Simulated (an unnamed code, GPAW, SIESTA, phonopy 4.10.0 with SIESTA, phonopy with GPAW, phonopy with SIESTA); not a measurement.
Below: the vibrational modes at Γ of BP, space group F-43m.

Computed with phonopy 4.10.0 with SIESTA 5.4.2: DFT LDA, numerical atomic orbitals (DZP), PseudoDojo norm-conserving pseudopotentials converted to PSML. Run with grid guard on, DZP basis, cutoff 800 Ry, orbital energy shift 0.005 Ry, smearing width 0.01 eV, 10×10×10 k-mesh, own relaxed cell on, 1×1×1 supercell, displacement 0.02 Å, n displaced cells 2.

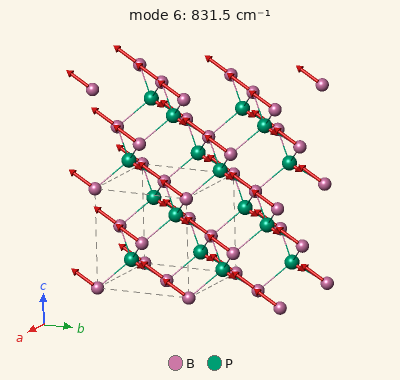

Displacement patterns of mode 6 at Γ; arrows are exaggerated. Bonds to atoms that aren't drawn are left out. 1×2×2 conventional cells are drawn. Some periodic images of atoms are drawn too.

**Question.** What does this show?

The highest mode in this list at Γ, 831.5 cm⁻¹, is mostly motion of B (74 % of the kinetic energy). 2 atoms give 6 modes, of which three are translations at zero and 3 are optical. In the optical mode the centre of mass rests, so B takes the share M(P)/(M(B) + M(P)) = 74 % of the kinetic energy.

No LO-TO term; unit eigenvectors of the mass-weighted matrix. The modes at Γ (shares of kinetic energy by element, %):

```csv
mode,frequency (cm⁻¹),symmetry,B %,P %
1,0.0,T2,26,74
2,0.0,T2,26,74
3,0.0,T2,26,74
4,831.5,T2,74,26
5,831.5,T2,74,26
6,831.5,T2,74,26
```

Measured cost: 2.6 min on 4 threads of Intel Xeon at 2.50GHz (Skylake/Cascade Lake), shared host (SIESTA, forces on displaced supercells, LDA, BP, 2 atoms, k-mesh 10×10×10, basis DZP, supercell 1×1×1).

[Host names and launcher messages were left out of these logs when they were recorded.]

[Logs are printed without paths, hosts, clocks, repeated set-up lines and the standing remarks that a program may print on its own settings, such as how far it seeks lower states.]

[Hosts, paths, dates, database ids (printed as entryN), source tags and the programs' standing remarks are cut or masked in the printed files.]
